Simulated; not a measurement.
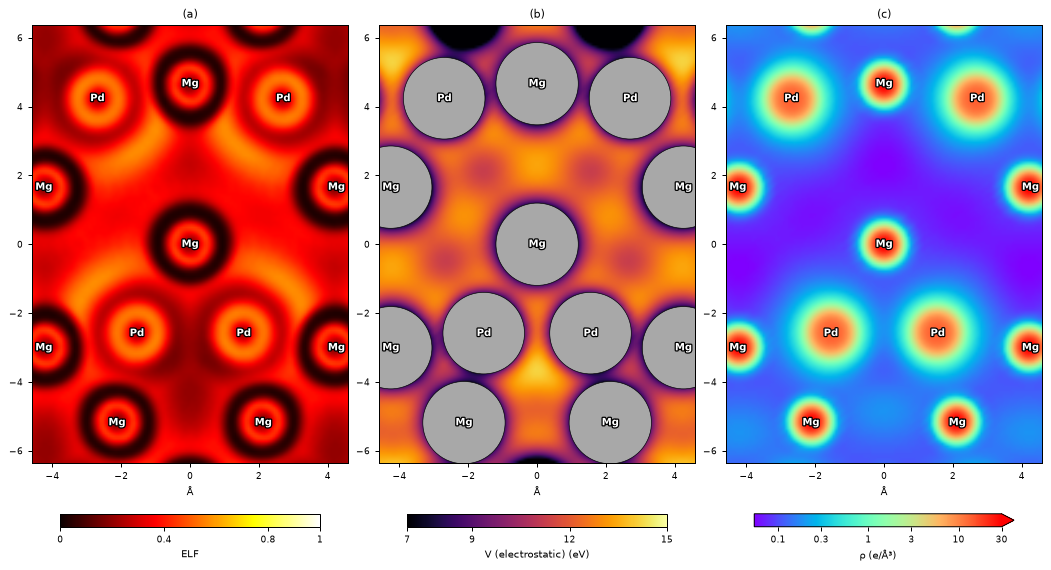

Mg$_{2}$Pd. (a) ELF; (b) electrostatic potential energy of an electron; (c) valence pseudo-density on the (101̄) plane of the calculation cell. Grey discs cover the atomic cores in the potential map.

Space group Fd-3m; a structure from a database of computed crystals, not necessarily the ambient phase.

Level of theory: DFT r2SCAN, scalar-relativistic, plane waves, PAW.

The density is the valence pseudo-density of a PAW calculation; it isn't the true density close to the nuclei.

> Describe what can be read from this map.

Atoms in the plane: Mg and Pd. Mg–Pd (2.66 Å): the density is about 0.25 e/Å³ at the midpoint; the ELF is about 0.30 at the midpoint. Mg–Mg (3.04 Å): ρ at the midpoint is about 0.11 e/Å³; the ELF is about 0.40 at the midpoint. Mg–Pd (2.73 Å): ρ is about 0.24 e/Å³ halfway; the ELF is about 0.35 at the midpoint. Mg–Pd (3.01 Å): ρ is about 0.17 e/Å³ halfway, with its minimum of 0.12 e/Å³ about 1.1 Å from Mg; the ELF is about 0.30 at the midpoint. Between the atoms the lowest density in this plane is 0.05 e/Å³. The features right at Pd lie inside the PAW spheres, where the map follows smoothed inner orbitals and isn't to be read closely. Outside the cores the potential energy rises away from the atoms and is highest about 1.9 Å from the nearest atoms; its zero is arbitrary.

Run time: the r2SCAN single point behind this (24 atoms in its input) needed 2.6 min of wall time on 8 threads of Arm Neoverse V2, with a peak memory of 7.1 GiB. The command was `dft run input.yaml --threads 8 --pin off --max-ram 22528MiB --backend cpu --events-out ev --progress --plain --runs-dir out`. The host was shared with other jobs. The program was a development build.
